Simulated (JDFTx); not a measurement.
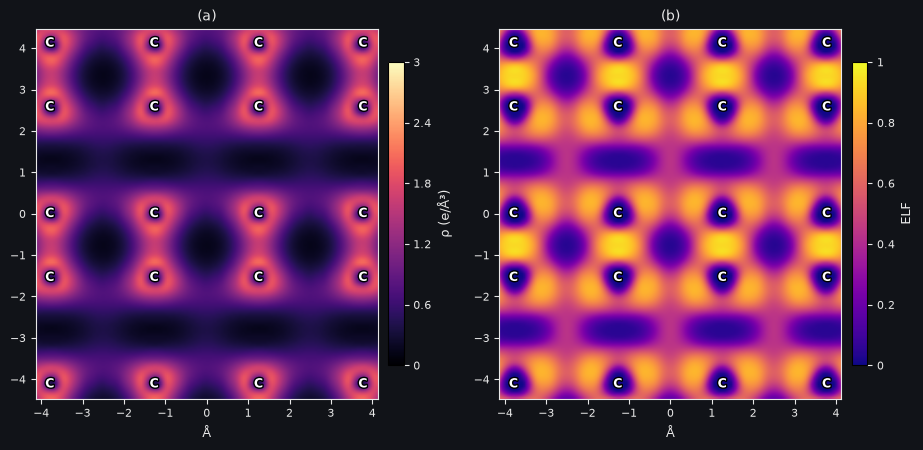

The picture shows: C. (a) valence electron density; (b) electron localisation function on the (100) plane of the conventional cell.

Space group P6₃/mmc; computed pressure about −10 GPa in this cell.

Method: JDFTx 1.7.0 (patched build), Kohn-Sham DFT of a periodic cell, LDA, PseudoDojo-SR-LDA-0.4.1-standard.

The density is the valence pseudo-density of a pseudopotential calculation; it isn't the true density close to the nuclei.

Input

```
include C.lattice
coords-type Lattice
include C.ionpos

ion-species pseudo/C.upf
elec-cutoff 41 328
elec-ex-corr lda-PW
kpoint-folding 12 12 7
elec-smearing Fermi 0.0018374661
elec-n-bands 14
electronic-SCF nIterations 100 energyDiffThreshold 1e-09
electronic-minimize nIterations 30 energyDiffThreshold 1e-7
converge-empty-states yes
forces-output-coords Cartesian

dump-name run.$VAR
dump End Ecomponents EigStats BandEigs Kpoints Forces Stress ElecDensity Dtot KEdensity
```

Launched as:

```sh
jdftx -c 1 -i C.in -o C.out
```

Below, planes, directions and counts refer to the conventional cell (a = 2.52 Å, b = 2.52 Å, c = 4.12 Å, α = 90.00°, β = 90.00°, γ = 120.00°).

**What do the fields say about this system?**

- The section cuts through C sites.
- Atoms just off the plane (C, 0.7 Å away) can leave unmarked features too.
- C–C (1.54 Å): the density is about 1.6 e/Å³ at the midpoint; the ELF peaks at about 0.95 between the atoms (localised, covalent bonding).
- Between the atoms the lowest density in this plane is 0.15 e/Å³.

**Does the calculation make it a metal, or give it a gap?**

It is gapped, with a Kohn–Sham gap of 3.2 eV on the k-point mesh, an upper bound to the gap of this method.

Timing: the LDA single point behind this (4 atoms in its input) needed 81 s of wall time on one thread of Arm Neoverse V1. The host was shared, so the time is rough.
